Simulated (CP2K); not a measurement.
System: CaPb, space group P4/mmm (No. 123).

The given structure:
```cif
data_structure
_symmetry_space_group_name_H-M 'P 1'
_symmetry_Int_Tables_number 1
_cell_length_a 3.5666
_cell_length_b 3.5666
_cell_length_c 4.6275
_cell_angle_alpha 90.000
_cell_angle_beta 90.000
_cell_angle_gamma 90.000
_cell_volume 58.87
loop_
_atom_site_label
_atom_site_type_symbol
_atom_site_fract_x
_atom_site_fract_y
_atom_site_fract_z
_atom_site_occupancy
Pb1 Pb 0.50000 0.50000 0.50000 1
Ca1 Ca 0.00000 0.00000 0.00000 1
```

Method: DFT in Gaussian orbitals with a plane-wave density, no spin polarisation; energies at scaled volumes of the given cell, shape and fractions fixed, counted from the fit's minimum, third-order Birch-Murnaghan fit (CP2K 2026.2). Level: PBE.

k mesh 8×8×6; occupations Fermi–Dirac; smearing width 0.05 eV; potentials GTH PBE with UZH TZVP basis; density cutoff 6123 eV; program settings ngrids 4, basis sets Pb TZVP-MOLOPT-PBE-GTH-q4, basis sets Ca TZVP-MOLOPT-PBE-GTH-q10, cutoff ry 450 Ry, rel cutoff ry 60 Ry.

What does the calculation give for the energy and pressure against volume? The volume takes the values 27.67, 28.26, 28.84, 29.43, 30.02, 30.61, 31.20 Å³/atom.

A third-order Birch–Murnaghan fit gives V0 = 30.68 Å³/atom, B0 = 34.9 GPa and B′ = 4.3. The energy is 38.74 meV/atom at volume 27.67 Å³/atom and 0.91 meV/atom at 31.20 Å³/atom; the lowest computed point is at volume 30.61 Å³/atom (0.02 meV/atom), in a single well. The pressure falls from 4.51 GPa at volume 27.67 Å³/atom to −0.56 GPa at 31.20 Å³/atom, and changes sign near 30.69 Å³/atom.

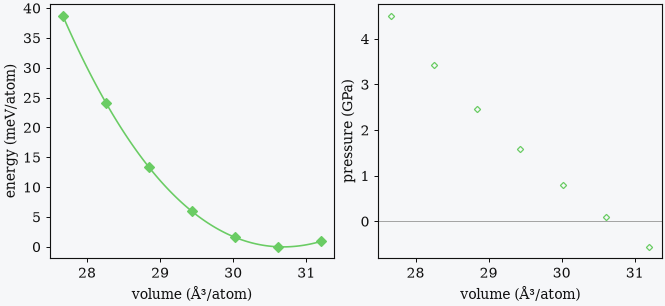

Caveats: spin-orbit coupling left out, heavy elements; shape and atomic fractions are frozen while scaling, which makes layered, chain and framework solids too stiff.

Run time: the PBE equation of state behind this (2 atoms in its input) took 74 s of wall time on one thread of AMD EPYC 9R45 (Zen 5). The host was shared, so the time is rough.
